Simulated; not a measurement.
**Collinear magnetic orders of CaFe2As2**

Does CaFe2As2 prefer parallel or opposed moments?

Calculated with an electronic-structure code; PBE; plane-wave spin-polarised DFT, collinear, PAW, self-consistent single point; PAW set soft_1.

The experiments to compare with:

“Low energy spin dynamics in the antiferromagnetic phase of CaFe2As2” (2009, arxiv:0902.4492) quotes from earlier work for CaFe2As2, orthorhombic, antiferromagnetic (earlier neutron work quoted by the paper): moment (ordered moment per Fe) about 0.8 μB [Literature neutron value, given elsewhere in the paper as roughly 0.8; measured on …].

**1. The structure**

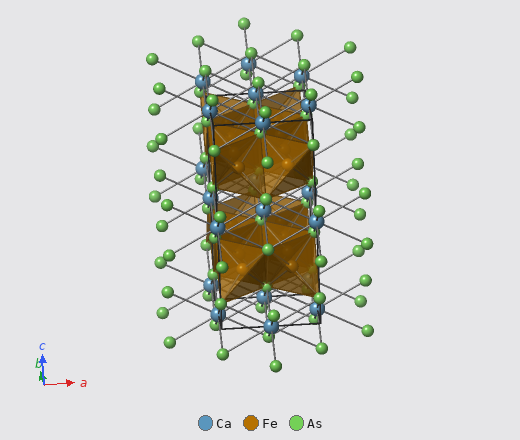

The cell as given, slightly off an axis (calcium blue, iron orange, arsenic green). 1×2×1 cells are drawn. This picture shows the conventional cell, with its axes. Some periodic images of atoms are drawn too.

Coordinates:

```cif
data_structure
_symmetry_space_group_name_H-M 'P 1'
_symmetry_Int_Tables_number 1
_cell_length_a 6.5095
_cell_length_b 6.5080
_cell_length_c 3.8832
_cell_angle_alpha 72.666
_cell_angle_beta 72.623
_cell_angle_gamma 34.711
_cell_volume 88.98
loop_
_atom_site_label
_atom_site_type_symbol
_atom_site_fract_x
_atom_site_fract_y
_atom_site_fract_z
_atom_site_occupancy
Ca1 Ca 0.50000 0.50000 0.50000 1
Fe2 Fe 0.25000 0.25000 0.25000 1
Fe3 Fe 0.75000 0.75000 0.75000 1
As4 As 0.87624 0.87624 0.12376 1
As5 As 0.12376 0.12376 0.87624 1
```

**2. Run 1 (ferro ++)**

The density is converged from the given moments; the state reached depends on that start.

All moments start parallel, the simplest order.

Contents of input.yaml:

```yaml
crystal:
  lattice:
    - [0.0, 2.7476037344, 5.9011939204]
    - [2.7440008356, 0.0, 5.9011939204]
    - [2.7440008356, 2.7476037344, 0.0]
  atoms:
    - { symbol: Ca, position: [0.5, 0.5, 0.5] }
    - { symbol: Fe, position: [0.25, 0.25, 0.25], spin: 2.8 }
    - { symbol: Fe, position: [0.75, 0.75, 0.75], spin: 2.8 }
    - { symbol: As, position: [0.8762355, 0.8762355, 0.1237645] }
    - { symbol: As, position: [0.1237645, 0.1237645, 0.8762355] }
magnetization:
  spin_polarized: true
kpoints:
  mp_grid: { grid: [8, 8, 8] }
hamiltonian:
  xc: pbe
  pseudopotentials: { kind: paw, paw: { folder: soft_1 } }
scf:
  occupations: { method: fermi_dirac, width: 0.05 }
  lower_state_search: "off"
checkpoint:
  write: ground.run
  compress: false
  write_wavefunctions: false
  write_every: 100000
```

Started as:

```console
$ dft run input.yaml --threads 4 --pin off --max-ram 8192MiB --backend cpu --events-out ev --progress --plain --runs-dir out
```

Numbers of over 12 decimals in the logs are rounded to 6 here.

The log of the run:

```text
Engine: dft, aarch64-unknown-linux-gnu
Pseudopotentials: kind: paw
Pseudopotential: Ca, paw, valence charge 10, recommended cutoff 420 eV (normal), soft_1/Ca.paw
Pseudopotential: Fe, paw, valence charge 16, recommended cutoff 420 eV (normal), soft_1/Fe.paw
Pseudopotential: As, paw, valence charge 15, recommended cutoff 420 eV (normal), soft_1/As.paw
Functional definition: PBE
  parameter kappa = 0.804
  parameter beta = 0.066725
  exchange = pbe_x(kappa = kappa, mu = beta*pi^2/3)
  correlation = pbe_c(beta = beta)
Crystal: 5 atoms, lattice volume = 88.983 Å³
Basis set: ecut = 420 eV, 1759 PW (Γ)
Bands: 47, of which v1, the nominal top of the filled ones, is band 36 counted from 1 (35 counted from 0)
Symmetry: 8 space group operations
Space group: Fmmm (ITA 69), of the structure as read, at distance tolerance 4.5e-5 Å
Magnetic group: BNS 69.521 (UNI 619), of the structure as read, at distance tolerance 4.5e-5 Å
k-points: 95 of 512
Non-local potential: Ca, projectors of the file, l = 0: 3, l = 1: 2, l = 2: 2
Non-local potential: Fe, projectors of the file, l = 0: 3, l = 1: 2, l = 2: 3, l = 3: 1
Non-local potential: As, projectors of the file, l = 0: 2, l = 1: 2, l = 2: 3, l = 3: 1
PAW form: soft (Blöchl's): semilocal exchange-correlation on the pseudo side does not see the compensation charge
PAW one-centre angular grid: Ca, 110 points (default); XC on 64 Gauss nodes
PAW one-centre angular grid: Fe, 590 points (default); XC on 64 Gauss nodes
PAW one-centre angular grid: As, 590 points (default); XC on 64 Gauss nodes
Initial density: superposition of atomic densities (chi_scale 0.1, normalization cell, long waves kept (reshape's long-wave potential 0.02 eV rms))
Starting moments: Σ|m| = 5.6 μB on 2 of 5 sites
Initial wavefunctions: pseudopotential atomic-orbital guess
Functional: x = pbe(κ = 0.804, μ = 0.219515), c = pbe(β = 0.066725)
SCF iter   1: F=—  HF=-20494.216121 eV  |F-HF|=—  |Δ(HF+E_count)|=         —  Δρ=9.27e-2 (↑2.89e-2 ↓9.27e-2)  dr2=1.59e1  dr2_m=1.47e0  M=3.751 μB ∫|m|=4.046 μB  β_m=0.30  ethr=3.10e-3  ⟨swp⟩=7.9  Hψ=37914  notcnv=0  defer=20
preconditioner: auto → Kerker (q_TF=auto, 2.634 Å⁻¹)  [metal: Δε(μ)=0.002 eV  Ē_g=6.596 eV  σ=0.050 eV  W_gap=0.01  n_scr=32 (ndim 8)  ℏωp=20.8 eV  f_vac=0.000  D(μ)=6.63/eV (n_scr^D=78)]
spin=Collinear: Kerker preconditioning applied to the charge; magnetization (m = ρ↑ − ρ↓) channel mixes plain (no charge-response kernel on spin).
SCF iter   2: F=—  HF=-20493.155708 eV  |F-HF|=—  |Δ(HF+E_count)|=    1.06e0  Δρ=3.88e-2 (↑3.88e-2 ↓3.52e-2)  dr2=4.58e0  dr2_m=6.57e-2  M=4.950 μB ∫|m|=5.215 μB  β_m=1.00  ethr=3.10e-3  ⟨swp⟩=3.0  Hψ=20117  notcnv=0  defer=283
SCF iter   3: F=—  HF=-20492.756579 eV  |F-HF|=—  |Δ(HF+E_count)|=   3.99e-1  Δρ=1.57e-2 (↑1.43e-2 ↓1.57e-2)  dr2=1.19e0  dr2_m=9.34e-3  M=4.741 μB ∫|m|=5.114 μB  β_m=0.30  ethr=3.10e-3  ⟨swp⟩=2.6  Hψ=14389  notcnv=0  defer=305
SCF iter   4: F=—  HF=-20492.409339 eV  |F-HF|=—  |Δ(HF+E_count)|=   3.47e-1  Δρ=5.85e-3 (↑5.85e-3 ↓5.28e-3)  dr2=9.34e-2  dr2_m=5.39e-3  M=4.825 μB ∫|m|=5.180 μB  β_m=1.00  ethr=1.65e-3  ⟨swp⟩=3.4  Hψ=17752  notcnv=0  defer=322
SCF iter   5: F=—  HF=-20492.411851 eV  |F-HF|=—  |Δ(HF+E_count)|=   2.51e-3  Δρ=6.57e-3 (↑2.90e-3 ↓6.57e-3)  dr2=6.76e-2  dr2_m=5.70e-3  M=4.915 μB ∫|m|=5.283 μB  β_m=1.00  ethr=1.30e-4  ⟨swp⟩=3.0  Hψ=16630  notcnv=0  defer=342
SCF iter   6: F=—  HF=-20492.411968 eV  |F-HF|=—  |Δ(HF+E_count)|=   1.17e-4  Δρ=1.57e-3 (↑1.57e-3 ↓1.52e-3)  dr2=8.94e-3  dr2_m=6.36e-5  M=4.909 μB ∫|m|=5.288 μB  β_m=0.30  ethr=9.38e-5  ⟨swp⟩=2.8  Hψ=17036  notcnv=0  defer=356
SCF iter   7: F=—  HF=-20492.415394 eV  |F-HF|=—  |Δ(HF+E_count)|=   3.43e-3  Δρ=1.33e-3 (↑7.76e-4 ↓1.33e-3)  dr2=3.30e-3  dr2_m=2.05e-4  M=4.890 μB ∫|m|=5.271 μB  β_m=0.30  ethr=1.24e-5  ⟨swp⟩=2.0  Hψ=15492  notcnv=0  defer=354
Mixer restart at iter 7: flushing history
spin-set hold released at iteration 7 (site moments contracting): the magnetisation degrees of freedom join the quasi-Newton model from the next iteration; the mixer history was flushed
SCF iter   8: F=—  HF=-20492.418859 eV  |F-HF|=—  |Δ(HF+E_count)|=   3.46e-3  Δρ=6.59e-4 (↑4.70e-4 ↓6.59e-4)  dr2=9.17e-4  dr2_m=8.58e-5  M=4.898 μB ∫|m|=5.281 μB  β_m=0.56  ethr=4.59e-6  ⟨swp⟩=2.0  Hψ=10143  notcnv=0  defer=354
SCF iter   9: F=—  HF=-20492.423465 eV  |F-HF|=—  |Δ(HF+E_count)|=   4.61e-3  Δρ=1.84e-3 (↑1.35e-3 ↓1.84e-3)  dr2=9.48e-3  dr2_m=1.18e-4  M=4.886 μB ∫|m|=5.273 μB  β_m=0.45  ethr=1.27e-6  ⟨swp⟩=2.0  Hψ=16841  notcnv=0  defer=354
SCF iter  10: F=—  HF=-20492.422840 eV  |F-HF|=—  |Δ(HF+E_count)|=   6.25e-4  Δρ=3.38e-4 (↑1.98e-4 ↓3.38e-4)  dr2=1.13e-4  dr2_m=4.02e-5  M=4.903 μB ∫|m|=5.291 μB  β_m=0.67  ethr=1.27e-6  ⟨swp⟩=2.0  Hψ=16212  notcnv=0  defer=349
SCF iter  11: F=—  HF=-20492.422914 eV  |F-HF|=—  |Δ(HF+E_count)|=   7.38e-5  Δρ=1.36e-4 (↑8.92e-5 ↓1.36e-4)  dr2=2.39e-5  dr2_m=6.59e-6  M=4.906 μB ∫|m|=5.294 μB  β_m=0.73  ethr=1.57e-7  ⟨swp⟩=2.2  Hψ=11632  notcnv=0  defer=349
SCF iter  12: F=—  HF=-20492.422926 eV  |F-HF|=—  |Δ(HF+E_count)|=   1.25e-5  Δρ=7.84e-5 (↑3.93e-5 ↓7.84e-5)  dr2=1.11e-5  dr2_m=4.76e-7  M=4.907 μB ∫|m|=5.297 μB  β_m=0.84  ethr=3.33e-8  ⟨swp⟩=2.0  Hψ=13838  notcnv=0  defer=349
SCF iter  13: F=—  HF=-20492.422926 eV  |F-HF|=—  |Δ(HF+E_count)|=   2.20e-7  Δρ=1.62e-5 (↑9.07e-6 ↓1.62e-5)  dr2=9.62e-7  dr2_m=2.28e-8  M=4.907 μB ∫|m|=5.297 μB  β_m=0.92  ethr=1.55e-8  ⟨swp⟩=2.0  Hψ=9953  notcnv=0  defer=349
SCF iter  14: F=—  HF=-20492.422926 eV  |F-HF|=—  |Δ(HF+E_count)|=   2.61e-7  Δρ=2.50e-5 (↑1.60e-5 ↓2.50e-5)  dr2=1.91e-6  dr2_m=2.12e-8  M=4.907 μB ∫|m|=5.297 μB  β_m=0.92  ethr=1.34e-9  ⟨swp⟩=2.7  Hψ=14992  notcnv=0  defer=349
SCF iter  15: F=-20492.422926 eV  HF=-20492.422926 eV  |F-HF|=1.06e-8  |Δ(HF+E_count)|=   1.67e-7  Δρ=1.54e-6 (↑1.54e-6 ↓1.28e-6)  dr2=1.10e-8  dr2_m=4.13e-10  M=4.907 μB ∫|m|=5.297 μB  ethr=1.39e-10  ⟨swp⟩=2.0  Hψ=23612  notcnv=0
SCF 1 converged in 15 iterations: F = -20492.422926 eV  dr2 = 1.10e-8
  greatest PAW one-centre occupation: 1.001 electrons in one spin orbital (limit 2), on the Fe atom at site 2 (counted from 0), in its partial waves of l = 1
SCF converged after 15 iterations
Magnetization: 4.9073 μB (38.4536 up, 33.5464 down)
Absolute magnetization: 5.3008 μB (∫|ρ↑−ρ↓|, with the PAW one-centre terms)
Spin contamination: 0.1824 ħ² per cell (⟨S²⟩ above its minimum at these occupations)
Per-site moments (μB) at R_I (Å): [(0.042544, 1.282287), (2.385124, 1.009527), (2.385124, 1.009527), (-0.026254, 1.009527), (-0.026254, 1.009527)]
Free energy (F): -20492.422926 eV
Harris-Foulkes:  -20492.422926 eV  (|F-HF|=1.06e-8)
Internal energy: -20492.396165 eV  (E = F + TS)
E sigma→0 (E₀):  -20492.409546 eV
Entropy (-TS):   -0.026761 eV (-5.352 meV/atom)
Fermi energy:    12.372305 eV
--- Per-component energies (eV) ---
  E_band       = -1130.826160
  E_kinetic    = 1110.054548
  E_local      = -10673.841068  (includes V_loc(G=0)·N_el)
  E_nonlocal   = -110.110285
  E_hartree    = 5043.712923
  E_xc         = -489.968053
  E_vxc        = -590.629359  (∫ρ·V_xc dr)
  E_paw        = -7660.252925  (= ΣΔE_a)
  E_vpaw       = -953.717601  (= ΣTr[D̂ρ^β])
  E_aug_tail   = -0.002026  (compensation charges beyond the density's cutoff)
  E_ewald      = -7711.989280
  E_smearing   = -0.026761  (= −TS)
  E_closure    = -0.000000  (closes the sum)
  Σ components = -20492.422926   (vs F -20492.422926, Δ=0.00e0)
```

It took 25 s on 4 threads of Arm Neoverse V1, shared host; peak memory 0.79 GiB; 85 s of CPU time.

The column dr2 measures how far the density is from self-consistency, as an energy; F and HF (Harris–Foulkes) agree once it is small.

Site moment by atom:

| atom | site moment (μB) |
| --- | --- |
| Ca1 | 0.04 |
| Fe2 | 2.39 |
| Fe3 | 2.39 |
| As4 | -0.03 |
| As5 | -0.03 |

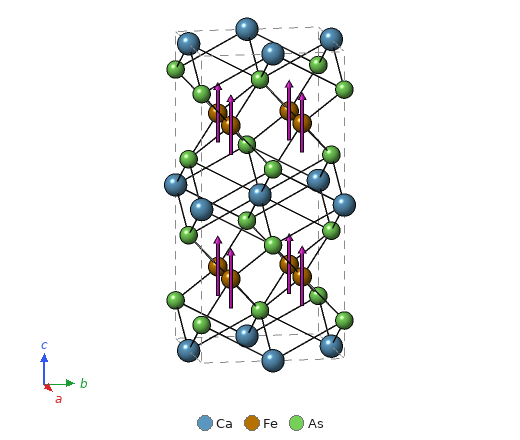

Site moment as arrows, the longest 2.39 μB. Up and down stand for the sign. Arrows give size and sign along the axis of quantisation, drawn up and down the page. Some periodic images of atoms are drawn too.

The run ends ferromagnetic, with moments up to 2.39 μB.

**3. Order 2, typed as antiferro q=(0,1/2,1/2) +−−+**

Wavevectors q are in fractions of the reciprocal vectors of the first cell as typed.

Now an order with opposed moments, at the same cutoff and smearing.

This order needs a doubled cell of 10 atoms.

input.yaml, the sections that differ from step 2:

```yaml
crystal:
  lattice:
    - [0.0, 2.7476037344, 5.9011939204]
    - [5.4880016712, 0.0, 11.8023878408]
    - [5.4880016712, 2.7476037344, 5.9011939204]
  atoms:
    - { symbol: Ca, position: [0.5, 0.0, 0.5] }
    - { symbol: Ca, position: [0.5, 0.5, 0.5] }
    - { symbol: Fe, position: [0.25, 0.0, 0.25], spin: 2.8 }
    - { symbol: Fe, position: [0.25, 0.5, 0.25], spin: -2.8 }
    - { symbol: Fe, position: [0.75, 0.0, 0.75], spin: -2.8 }
    - { symbol: Fe, position: [0.75, 0.5, 0.75], spin: 2.8 }
    - { symbol: As, position: [0.8762355, 0.3762355, 0.1237645] }
    - { symbol: As, position: [0.8762355, 0.8762355, 0.1237645] }
    - { symbol: As, position: [0.1237645, 0.6237645, 0.8762355] }
    - { symbol: As, position: [0.1237645, 0.1237645, 0.8762355] }
kpoints:
  mp_grid: { grid: [8, 4, 8] }
output:
  write_density: true
  write_potential: true
  elf: true
  volumetric_format: npy
# magnetization, hamiltonian, scf, checkpoint: as in step 2
```

The log of the run:

```text
basis.fft_grid_basis auto: the FFT boxes are laid along the combinations [[1, 0, 0], [-2, 1, 0], [-1, 0, 1]] of the cell's own vectors, 6.509, 7.766 and 5.488 Å long. The dense box has 45×54×40 points. Along the cell's own vectors, as sized, it would have 45×90×60, 2.50 times as many. basis.fft_grid_basis: typed keeps the cell's own vectors: state it where this run's energies or levels are differenced outside the eng [...]
[...]
Crystal: 10 atoms, lattice volume = 177.966 Å³
Basis set: ecut = 420 eV, 3469 PW (Γ), FFT grids on a1, −2a1+a2, −a1+a3
Bands: 94, of which v1, the nominal top of the filled ones, is band 72 counted from 1 (71 counted from 0)
Symmetry: 8 space group operations
[...]
k-points: 55 of 256
[...]
Starting moments: Σ|m| = 11.2 μB on 4 of 10 sites
Starting magnetic order: antiferromagnet; a translation exchanges its spin sublattices: spin-degenerate at every k-point
[...]
SCF iter   1: F=—  HF=-40988.849361 eV  |F-HF|=—  |Δ(HF+E_count)|=         —  Δρ=7.31e-2 (↑7.31e-2 ↓7.31e-2)  dr2=3.47e1  dr2_m=3.63e0  M=0.000 μB ∫|m|=7.802 μB  β_m=0.30  ethr=3.10e-3  ⟨swp⟩=6.4  Hψ=20796  notcnv=0  defer=158
[...]
SCF iter  17: F=-40985.055593 eV  HF=-40985.055593 eV  |F-HF|=3.30e-8  |Δ(HF+E_count)|=   8.79e-8  Δρ=1.89e-6 (↑1.89e-6 ↓1.89e-6)  dr2=4.98e-8  dr2_m=3.82e-10  M=0.000 μB ∫|m|=9.729 μB  ethr=6.94e-11  ⟨swp⟩=8.6  Hψ=22632  notcnv=0
SCF 1 converged in 17 iterations: F = -40985.055593 eV  dr2 = 4.98e-8
[...]
SCF converged after 17 iterations
Magnetization: 0.0000 μB (72.0000 up, 72.0000 down)
Absolute magnetization: 9.7426 μB (∫|ρ↑−ρ↓|, with the PAW one-centre terms)
[...]
Per-site moments (μB) at R_I (Å): [(-1.025192710030781e-16, 1.282287), (3.357423038798794e-17, 1.282287), (2.173180, 1.009527), (-2.173180, 1.009527), (-2.173180, 1.009527), (2.173180, 1.009527), (2.76315223465476e-16, 1.009527), (-1.0408129097624029e-16, 1.009527), (-1.1489197248204693e-16, 1.009527), (7.516289794270883e-17, 1.009527)]
Free energy (F): -40985.055593 eV
[...]
Internal energy: -40985.005745 eV  (E = F + TS)
E sigma→0 (E₀):  -40985.030669 eV
Entropy (-TS):   -0.049848 eV (-4.985 meV/atom)
Fermi energy:    12.345517 eV
[...]
--- Band table (eV; the first three rows and the last of 110) ---
  k-point 0 ↑: bands = [... 68 lower, 11.5773, 11.6628, 11.7603, 12.4438, 12.6174, 13.0142, 13.1172, 13.1465, ... 18 higher]
  k-point 1 ↑: bands = [... 68 lower, 11.5676, 11.6764, 12.0542, 12.2782, 12.7365, 12.8419, 13.0584, 13.0667, ... 18 higher]
  k-point 2 ↑: bands = [... 68 lower, 11.6411, 11.6948, 12.0800, 12.1849, 12.5361, 12.8518, 13.0135, 13.1555, ... 18 higher]
  k-point 54 ↓: bands = [... 68 lower, 11.8928, 11.9891, 12.0041, 12.0249, 12.5417, 12.9449, 13.0419, 13.0889, ... 18 higher]
```

Elapsed: 40 s, on 4 threads; peak memory 1.4 GiB; 2.6 min of CPU time.

Site moment by atom:

| atom | site moment (μB) |
| --- | --- |
| Ca1 | 0.00 |
| Ca2 | 0.00 |
| Fe3 | 2.17 |
| Fe4 | -2.17 |
| Fe5 | -2.17 |
| Fe6 | 2.17 |
| As7 | 0.00 |
| As8 | 0.00 |
| As9 | 0.00 |
| As10 | 0.00 |

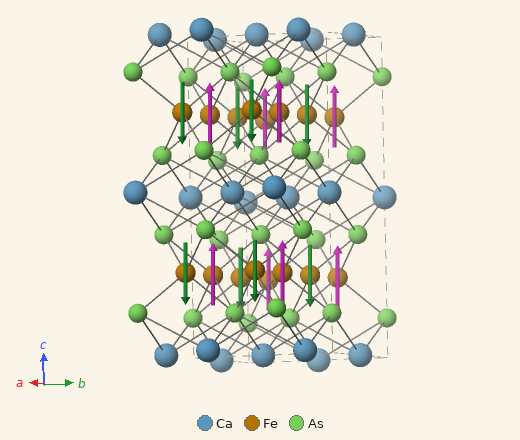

Site moment as arrows, the longest 2.17 μB. Up and down stand for the sign. Arrows give size and sign along the axis of quantisation, drawn up and down the page. The two directions have two colours. 2×1×1 conventional cells are drawn. Some periodic images of atoms are drawn too.

The run ends antiferromagnetic, with moments up to 2.17 μB, 21.0 meV an atom below the first run in free energy.

**4. Order 3, typed as antiferro q=(1/2,1/2,0) +−−+**

The density is converged from the given moments; the state reached depends on that start.

The cell is doubled to 10 atoms to hold this order.

This run holds the same structure in another cell (a 6.509 → 13.019 Å, b 13.016 → 12.425 Å, c 8.514 → 3.883 Å, α 25.8 → 71.8°, β 40.1 → 72.6°, γ 34.7 → 17.4°).

input.yaml, the sections that differ from step 3:

```yaml
crystal:
  lattice:
    - [0.0, 5.4952074688, 11.8023878408]
    - [2.7440008356, 2.7476037344, 11.8023878408]
    - [2.7440008356, 2.7476037344, 0.0]
  atoms:
    - { symbol: Ca, position: [0.0, 0.5, 0.5] }
    - { symbol: Ca, position: [0.5, 0.5, 0.5] }
    - { symbol: Fe, position: [0.0, 0.25, 0.25], spin: 2.8 }
    - { symbol: Fe, position: [0.5, 0.25, 0.25], spin: -2.8 }
    - { symbol: Fe, position: [0.0, 0.75, 0.75], spin: -2.8 }
    - { symbol: Fe, position: [0.5, 0.75, 0.75], spin: 2.8 }
    - { symbol: As, position: [0.0, 0.8762355, 0.1237645] }
    - { symbol: As, position: [0.5, 0.8762355, 0.1237645] }
    - { symbol: As, position: [0.0, 0.1237645, 0.8762355] }
    - { symbol: As, position: [0.5, 0.1237645, 0.8762355] }
kpoints:
  mp_grid: { grid: [4, 8, 8] }
# magnetization, hamiltonian, scf, checkpoint: as in step 3
# output: removed
```

The log of the run:

```text
[...]
Crystal: 10 atoms, lattice volume = 177.966 Å³
Basis set: ecut = 420 eV, 3519 PW (Γ)
Bands: 94, of which v1, the nominal top of the filled ones, is band 72 counted from 1 (71 counted from 0)
Symmetry: 8 space group operations
[...]
k-points: 55 of 256
[...]
Starting moments: Σ|m| = 11.2 μB on 4 of 10 sites
[...]
Free energy (F): -40984.685416 eV
[...]
Internal energy: -40984.601748 eV  (E = F + TS)
E sigma→0 (E₀):  -40984.643582 eV
Entropy (-TS):   -0.083669 eV (-8.367 meV/atom)
Fermi energy:    12.414933 eV
[...]
[key lines of the parts left out:]
SCF converged after 15 iterations
Magnetization: 0.0000 μB (72.0000 up, 72.0000 down)
```

It took 31 s on 4 threads; peak memory 1.4 GiB.

Site moment by atom:

| atom | site moment (μB) |
| --- | --- |
| Ca1 | 0.00 |
| Ca2 | 0.00 |
| Fe3 | 2.29 |
| Fe4 | -2.29 |
| Fe5 | -2.29 |
| Fe6 | 2.29 |
| As7 | 0.03 |
| As8 | -0.03 |
| As9 | -0.03 |
| As10 | 0.03 |

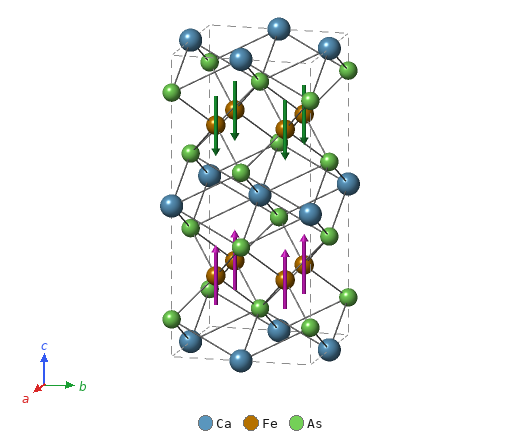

Site moment as arrows, the longest 2.29 μB. Up and down stand for the sign. Arrows give size and sign along the axis of quantisation, drawn up and down the page. The two directions have two colours. Some periodic images of atoms are drawn too.

The run ends antiferromagnetic, with moments up to 2.29 μB, 16.0 meV an atom above the first run in free energy.

**5. Start 4: antiferro +−**

input.yaml, the sections that differ from step 4:

```yaml
crystal:
  lattice:
    - [0.0, 2.7476037344, 5.9011939204]
    - [2.7440008356, 0.0, 5.9011939204]
    - [2.7440008356, 2.7476037344, 0.0]
  atoms:
    - { symbol: Ca, position: [0.5, 0.5, 0.5] }
    - { symbol: Fe, position: [0.25, 0.25, 0.25], spin: 2.8 }
    - { symbol: Fe, position: [0.75, 0.75, 0.75], spin: -2.8 }
    - { symbol: As, position: [0.8762355, 0.8762355, 0.1237645] }
    - { symbol: As, position: [0.1237645, 0.1237645, 0.8762355] }
kpoints:
  mp_grid: { grid: [8, 8, 8] }
# magnetization, hamiltonian, scf, checkpoint: as in step 4
```

The log of the run:

```text
[...]
Crystal: 5 atoms, lattice volume = 88.983 Å³
Basis set: ecut = 420 eV, 1759 PW (Γ)
Bands: 47, of which v1, the nominal top of the filled ones, is band 36 counted from 1 (35 counted from 0)
Symmetry: 4 space group operations
[...]
k-points: 95 of 512 (time reversal used)
[...]
Starting moments: Σ|m| = 5.6 μB on 2 of 5 sites
[...]
Per-site moments (μB) at R_I (Å): [(-4.522138981775098e-6, 1.282287), (2.033912, 1.009527), (-2.033832, 1.009527), (-4.3037005157491814e-7, 1.009527), (-4.303700516732325e-7, 1.009527)]
Free energy (F): -20492.317983 eV
[...]
Internal energy: -20492.259654 eV  (E = F + TS)
E sigma→0 (E₀):  -20492.288819 eV
Entropy (-TS):   -0.058329 eV (-11.666 meV/atom)
Fermi energy:    12.450560 eV
[...]
[key lines of the parts left out:]
SCF converged after 23 iterations
Magnetization: 0.0001 μB (36.0000 up, 36.0000 down)
```

The job ended after 50 s (4 threads; peak memory 0.74 GiB).

The run ends antiferromagnetic, with moments up to 2.03 μB, 21.0 meV an atom above the first run in free energy.

(Continued in part 2 of 2.)

[Logs and program files are shortened in this print: banners, set-up blocks, solver, clock and traceback lines can be left out without a mark of their own.]

[Logs are printed without paths, hosts, clocks, repeated set-up lines and the standing remarks that a program may print on its own settings, such as how far it seeks lower states.]

[Hosts, paths, dates, database ids (printed as entryN), source tags and the programs' standing remarks are cut or masked in the printed files.]

[Where a cell is said to come from a database of computed structures, the database is the Materials Project.]
